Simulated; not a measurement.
# CH₃BOS: single points with varied inputs

Aim: run CH₃BOS under a spread of inputs, and see what each costs and gives.

Program: an electronic-structure code, Gaussian basis. Level of theory: the settings change from run to run. These are calculated values, not measurements.

## Step 1: The relaxed structure

An earlier PBE0-D4 in a triple-zeta def2 set relaxation fixed the geometry.

SMILES `SB1CO1`, 7 atoms, charge 0, spin multiplicity 1.

Atoms are counted from 1 here; the program's logs count them from 0.

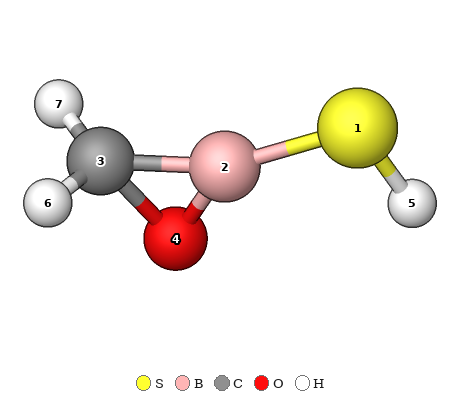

The geometry (sulfur yellow, boron pink, carbon grey, oxygen red, hydrogen white); atoms are numbered from 1 in the order of the file.

## Step 2: RPA/pcseg-2

This run has a point charge of -1.00 e beside it.

in.yaml

```yaml
crystal:
  periodic: [false, false, false]
  atoms:
    - {symbol: S, position_ang: [-1.454880, 1.303999, -0.810467]}
    - {symbol: B, position_ang: [-0.241998, 0.188880, -0.163912]}
    - {symbol: C, position_ang: [0.827737, -0.284229, 0.784935]}
    - {symbol: O, position_ang: [0.290602, -1.012575, -0.408000]}
    - {symbol: H, position_ang: [-1.820247, 0.516200, -1.838750]}
    - {symbol: H, position_ang: [1.869477, 0.000238, 0.668938]}
    - {symbol: H, position_ang: [0.590610, -0.780513, 1.721456]}
basis:
  gaussian: {orbitals: pcseg-2, point_charges: [{charge: -1.00, position_ang: [6.451, -0.886, 0.966]}]}
hamiltonian: {xc: {name: HF}}
correlation: {method: rpa}
```

On the command line:

```
> dft run in.yaml --threads 2 --pin off --events-out ev --progress --plain --max-ram 4352MiB
```

Output:

```text
Functional definition: HF
  name "HF"
  cite "Fock, Z. Phys. 61, 126 (1930) doi:10.1007/BF01340294"
  parent pbe
  exchange = exact_x
  correlation = 0
1009 factors; integrals over basis functions are off by at most 9.8e-4 eV
mean field evaluation 1: about -14603.1006 eV, gradient 3.5e1 eV
mean field evaluation 2: about -14603.3122 eV, gradient 3.5e1 eV
mean field evaluation 4: about -14606.2420 eV, gradient 4.3e0 eV
mean field evaluation 8: about -14606.3114 eV, gradient 3.0e-1 eV
mean field evaluation 16: about -14606.3119 eV, gradient 1.6e-6 eV
mean field -14606.31189587 eV, -536.7720616596 hartree, gradient 1.6e-6 eV, S^2 0.000000; 0 other end points of the search recorded, 0 dependent functions left out
8 core orbitals not correlated: weight in the atoms' cores, before any rotation towards them, 1.000 or more for the frozen orbitals, at most 0.000 for the correlated occupied ones
reference -14606.31189587 eV, -536.7720616596 hartree; 11, 11 occupied and 147, 147 virtual orbitals, 1009 factors
Total energy: -14627.17945938 eV, -537.5389304738 hartree
```

Wall time 1.7 s (2 threads of Arm Neoverse V2, shared host); peak memory 0.34 GiB.

## Step 3: r2SCAN/STO-3G

This run has D3(BJ) dispersion, the search for lower states set to off.

in.yaml: that of step 2 with these lines changed.

```diff
@@ -11,4 +11,4 @@
 basis:
-  gaussian: {orbitals: pcseg-2, point_charges: [{charge: -1.00, position_ang: [6.451, -0.886, 0.966]}]}
-hamiltonian: {xc: {name: HF}}
-correlation: {method: rpa}
+  gaussian: {orbitals: STO-3G}
+hamiltonian: {xc: {name: r2SCAN}, dispersion: d3bj}
+scf: {lower_state_search: off}
```

The command is unchanged.

Output:

```text
Warning: the engine holds no damping parameters fitted to this dispersion correction and functional, so the run takes those fitted to r2scan beside the three-body term, which d3bj leaves out (hamiltonian.dispersion, under Limitations)
Functional definition: r2SCAN
  name "r2SCAN"
  cite "Furness, Kaplan, Ning, Perdew & Sun, J. Phys. Chem. Lett. 11, 8208 (2020) doi:10.1021/acs.jpclett.0c02405"
  cite "Furness, Kaplan, Ning, Perdew & Sun, J. Phys. Chem. Lett. 11, 9248 (2020) doi:10.1021/acs.jpclett.0c03077"
  parent r2scan
  parameter k0 = 0.174
  parameter k1 = 0.065
  parameter a1 = 4.9479
  exchange = r2scan_x(k0 = k0, k1 = k1, a1 = a1)
  correlation = r2scan_c
these checks for a lower state are left out or cut short: stability, starts, cluster_reference, orbital_swaps, neighbouring_geometries, increment
346 factors; integrals over basis functions are off by at most 7.1e-5 eV
mean field evaluation 1: about -14473.3839 eV, gradient 1.1e1 eV
mean field evaluation 2: about -14472.0679 eV, gradient 2.5e1 eV
mean field evaluation 4: about -14473.7855 eV, gradient 1.2e0 eV
mean field evaluation 8: about -14473.7042 eV, gradient 4.8e-3 eV
mean field -14473.70420617 eV, -531.8988189476 hartree, gradient 2.9e-6 eV, S^2 0.000000; 0 other end points of the search recorded, 0 dependent functions left out
reference -14473.70421092 eV, -531.8988191224 hartree; 19, 19 occupied and 8, 8 virtual orbitals, 346 factors
Total energy: -14473.73632938 eV, -531.8999994538 hartree
Checks for a lower state left out: stability, starts, cluster_reference, orbital_swaps, neighbouring_geometries, increment
```

Run time: 0.55 s. Hardware: 2 threads of Arm Neoverse V2, shared host; peak memory 0.34 GiB.

## Step 4: B2PLYP/6-31G

This run has relativity set to none.

in.yaml: that of step 3 with these lines changed.

```diff
@@ -11,4 +11,4 @@
 basis:
-  gaussian: {orbitals: STO-3G}
-hamiltonian: {xc: {name: r2SCAN}, dispersion: d3bj}
-scf: {lower_state_search: off}
+  gaussian: {orbitals: 6-31G}
+hamiltonian: {xc: {name: B2PLYP}, pseudopotentials: {relativity: none}}
+output: {forces: true}
```

Same command.

Output:

```text
Functional definition: B2PLYP
  name "B2PLYP"
  cite "Grimme, J. Chem. Phys. 124, 034108 (2006) doi:10.1063/1.2148954"
  cite "Becke, Phys. Rev. A 38, 3098 (1988) doi:10.1103/PhysRevA.38.3098"
  cite "Lee, Yang & Parr, Phys. Rev. B 37, 785 (1988) doi:10.1103/PhysRevB.37.785"
  parameter a = 0.53
  parameter c = 0.27
  exchange = (1 - a)*b88_x + a*exact_x
  correlation = (1 - c)*lyp_c + c*(mp2_os + mp2_ss)
564 factors; integrals over basis functions are off by at most 2.6e-4 eV
mean field evaluation 1: about -14626.8504 eV, gradient 3.4e1 eV
mean field evaluation 2: about -14626.8474 eV, gradient 3.4e1 eV
mean field evaluation 4: about -14629.3148 eV, gradient 5.0e0 eV
mean field evaluation 8: about -14629.3716 eV, gradient 5.0e-2 eV
mean field evaluation 16: about -14629.3716 eV, gradient 4.6e-6 eV
mean field -14629.37163993 eV, -537.6194916231 hartree, gradient 4.6e-6 eV, S^2 0.000000; 0 other end points of the search recorded, 0 dependent functions left out
8 core orbitals not correlated: weight in the atoms' cores, before any rotation towards them, 1.000 or more for the frozen orbitals, at most 0.000 for the correlated occupied ones
reference -14629.37176045 eV, -537.6194960521 hartree; 11, 11 occupied and 27, 27 virtual orbitals, 564 factors
second order -11.23131313 eV of doubles, -0.00000000 eV of singles
the calculation of the forces begins
Total energy: -14632.40421499 eV, -537.7309367012 hartree
Atom 0 at    -1.454880     1.303999    -0.810467 Å, force    -0.413319     0.920268     0.180445 eV/Å
Atom 1 at    -0.241998     0.188880    -0.163912 Å, force    -0.265342     1.100130     0.493663 eV/Å
Atom 2 at     0.827737    -0.284229     0.784935 Å, force     1.046340     0.794228     1.860465 eV/Å
Atom 3 at     0.290602    -1.012575    -0.408000 Å, force    -0.088835    -2.511139    -1.970658 eV/Å
Atom 4 at    -1.820247     0.516200    -1.838750 Å, force    -0.342790    -0.344991    -0.672421 eV/Å
Atom 5 at     1.869477     0.000238     0.668938 Å, force    -0.001561     0.000272     0.081862 eV/Å
Atom 6 at     0.590610    -0.780513     1.721456 Å, force     0.065507     0.041233     0.026643 eV/Å
Dipole moment:     0.027837     0.049814     0.070784 e Å
```

Run time: 1.6 s. Hardware: 2 threads of Arm Neoverse V2, shared host; peak memory 0.34 GiB.

Largest force 3.193 eV/Å, dipole 0.44 D.

## Step 5: wB97M-V/def2-mTZVPP

This run has coordinates scaled by 1.05, high accuracy.

in.yaml

```yaml
crystal:
  periodic: [false, false, false]
  atoms:
    - {symbol: S, position_ang: [-1.527624, 1.369199, -0.850991]}
    - {symbol: B, position_ang: [-0.254098, 0.198325, -0.172108]}
    - {symbol: C, position_ang: [0.869124, -0.298440, 0.824182]}
    - {symbol: O, position_ang: [0.305132, -1.063204, -0.428400]}
    - {symbol: H, position_ang: [-1.911260, 0.542010, -1.930688]}
    - {symbol: H, position_ang: [1.962951, 0.000250, 0.702385]}
    - {symbol: H, position_ang: [0.620140, -0.819539, 1.807529]}
basis:
  gaussian: {orbitals: def2-mTZVPP}
hamiltonian: {xc: {name: wB97M-V}}
accuracy: high
output: {forces: true}
```

Launched as before.

Output:

```text
Functional definition: wB97M-V
  name "wB97M-V"
  cite "Mardirossian & Head-Gordon, J. Chem. Phys. 144, 214110 (2016) doi:10.1063/1.4952647"
  cite "Becke, J. Chem. Phys. 107, 8554 (1997) doi:10.1063/1.475007"
  cite "Vydrov & Van Voorhis, J. Chem. Phys. 133, 244103 (2010) doi:10.1063/1.3521275"
  # Of w^i u^j: cxij and so on, Table III.
  parameter omega = 0.3/bohr
  parameter cx = 0.15
  parameter cx01 = 1.007
  parameter cx10 = 0.259
  parameter css00 = 0.443
  parameter css04 = -1.437
  parameter css10 = -4.535
  parameter css20 = -3.390
  parameter css43 = 4.278
  parameter cos00 = 1.000
  parameter cos10 = 1.358
  parameter cos20 = 2.924
  parameter cos21 = -8.812
  parameter cos60 = -1.390
  parameter cos61 = 9.142
  parameter b = 6.0
  parameter c = 0.01
  gx(w, u) = 1 - cx + cx01*u + cx10*w
  gss(w, u) = css00 + css04*u^4 + css10*w + css20*w^2 + css43*w^4*u^3
  gos(w, u) = cos00 + cos10*w + (cos20 + cos21*u)*w^2 + (cos60 + cos61*u)*w^6
  exchange = spin_sum(e_x_unif_sr(omega)*gx(b97_w, b97_u_x)) + cx*exact_x_sr(omega) + exact_x_lr(omega)
  correlation = spin_sum(e_c_pw_mod_same_spin*gss(b97_w, b97_u_same))
      + integral(e_c_pw_mod_opposite_spin*gos(b97_w_opposite, b97_u_opposite)) + vv10(b, c)
2129 factors; integrals over basis functions are off by at most 3.7e-9 eV
379 factors; integrals over basis functions are off by at most 1.9e-9 eV
mean field evaluation 1: about -14640.2483 eV, gradient 4.4e1 eV
mean field evaluation 2: about -14637.9823 eV, gradient 6.0e1 eV
mean field evaluation 4: about -14644.1093 eV, gradient 2.2e0 eV
mean field evaluation 8: about -14644.2231 eV, gradient 1.6e-1 eV
mean field evaluation 16: about -14644.2232 eV, gradient 8.2e-5 eV
mean field -14644.22320966 eV, -538.1652767441 hartree, gradient 2.6e-8 eV, S^2 0.000000; 0 other end points of the search recorded, 0 dependent functions left out
the calculation of the forces begins
reference -14644.22321392 eV, -538.1652769005 hartree; 19, 19 occupied and 85, 85 virtual orbitals, 2129 factors
Total energy: -14644.22321392 eV, -538.1652769005 hartree
Atom 0 at    -1.527624     1.369199    -0.850991 Å, force     0.668147    -1.807360    -0.528760 eV/Å
Atom 1 at    -0.254098     0.198325    -0.172108 Å, force     1.224061    -1.909435     0.070901 eV/Å
Atom 2 at     0.869124    -0.298440     0.824182 Å, force    -0.413505    -0.015848    -0.514222 eV/Å
Atom 3 at     0.305132    -1.063204    -0.428400 Å, force    -0.650427     2.746714     1.247195 eV/Å
Atom 4 at    -1.911260     0.542010    -1.930688 Å, force     0.462841     0.809150     1.162536 eV/Å
Atom 5 at     1.962951     0.000250     0.702385 Å, force    -1.631601    -0.513602     0.092708 eV/Å
Atom 6 at     0.620140    -0.819539     1.807529 Å, force     0.340484     0.690381    -1.530358 eV/Å
Dipole moment:    -0.023915     0.140105     0.074876 e Å
```

Wall time 32 s (2 threads of Arm Neoverse V2, shared host); peak memory 0.61 GiB.

Largest force 3.086 eV/Å, dipole 0.77 D.

## Step 6: PBE0/def2-TZVP

Set apart from the defaults: charge -1, multiplicity 2, atoms shaken by 0.08 Å, finite nuclei, D3(BJ) with three-body dispersion.

in.yaml

```yaml
crystal:
  periodic: [false, false, false]
  atoms:
    - {symbol: S, position_ang: [-1.497419, 1.232592, -0.771185]}
    - {symbol: B, position_ang: [-0.281805, 0.228222, -0.041516]}
    - {symbol: C, position_ang: [0.710568, -0.365492, 0.867596]}
    - {symbol: O, position_ang: [0.213596, -1.046000, -0.282618]}
    - {symbol: H, position_ang: [-1.828765, 0.433244, -1.795194]}
    - {symbol: H, position_ang: [1.897493, 0.015303, 0.619960]}
    - {symbol: H, position_ang: [0.521173, -0.771612, 1.809877]}
basis:
  gaussian: {orbitals: def2-TZVP, nuclear_model: gaussian}
total_charge: -1
magnetization: {spin_polarized: true, initial_magnetization: 1}
hamiltonian: {xc: {name: PBE0}, dispersion: d3bjatm}
output: {forces: true}
```

Launched as before.

Output:

```text
Functional definition: PBE0
  name "PBE0"
  cite "Adamo & Barone, J. Chem. Phys. 110, 6158 (1999) doi:10.1063/1.478522"
  cite "Perdew, Burke & Ernzerhof, Phys. Rev. Lett. 77, 3865 (1996) doi:10.1103/PhysRevLett.77.3865"
  parent pbe
  parameter a = 0.25
  parameter kappa = 0.804
  parameter beta = 0.06672455060314922
  exchange = (1 - a)*pbe_x(kappa = kappa, mu = beta*pi^2/3) + a*exact_x
  correlation = pbe_c(beta = beta)
903 factors; their error is unknown
mean field evaluation 1: about -14634.4859 eV, gradient 1.8e1 eV
mean field evaluation 2: about -14632.4600 eV, gradient 2.6e1 eV
mean field evaluation 4: about -14636.2733 eV, gradient 2.4e0 eV
mean field evaluation 8: about -14636.3020 eV, gradient 2.3e-1 eV
mean field evaluation 16: about -14636.3299 eV, gradient 4.4e-2 eV
mean field evaluation 32: about -14636.3309 eV, gradient 8.2e-5 eV
mean field evaluation 64: about -14636.3273 eV, gradient 4.0e-8 eV
mean field -14636.33089397 eV, -537.8752394918 hartree, gradient 1.6e-7 eV, S^2 0.753164; 7 other end points of the search recorded, 0 dependent functions left out
the calculation of the forces begins
reference -14636.33092686 eV, -537.8752407008 hartree; 20, 19 occupied and 128, 129 virtual orbitals, 903 factors
Total energy: -14636.43477399 eV, -537.8790570122 hartree
Atom 0 at    -1.497419     1.232592    -0.771185 Å, force     0.346958     2.070192     1.999605 eV/Å
Atom 1 at    -0.281805     0.228222    -0.041516 Å, force    -1.440344    -0.538971     0.082203 eV/Å
Atom 2 at     0.710568    -0.365492     0.867596 Å, force     4.836633     2.312239    -1.699739 eV/Å
Atom 3 at     0.213596    -1.046000    -0.282618 Å, force    -0.730145    -0.421066    -0.518279 eV/Å
Atom 4 at    -1.828765     0.433244    -1.795194 Å, force    -0.482826    -1.573738    -2.550969 eV/Å
Atom 5 at     1.897493     0.015303     0.619960 Å, force    -2.387696    -1.133687     1.157833 eV/Å
Atom 6 at     0.521173    -0.771612     1.809877 Å, force    -0.142580    -0.714969     1.529347 eV/Å
Dipole moment:     0.084722    -0.086890     0.026164 e Å
```

It took 27 s on 2 threads of Arm Neoverse V2, shared host; peak memory 0.49 GiB.

Largest force 5.624 eV/Å, ⟨S²⟩ 0.753.

(Continued in part 2 of 2.)
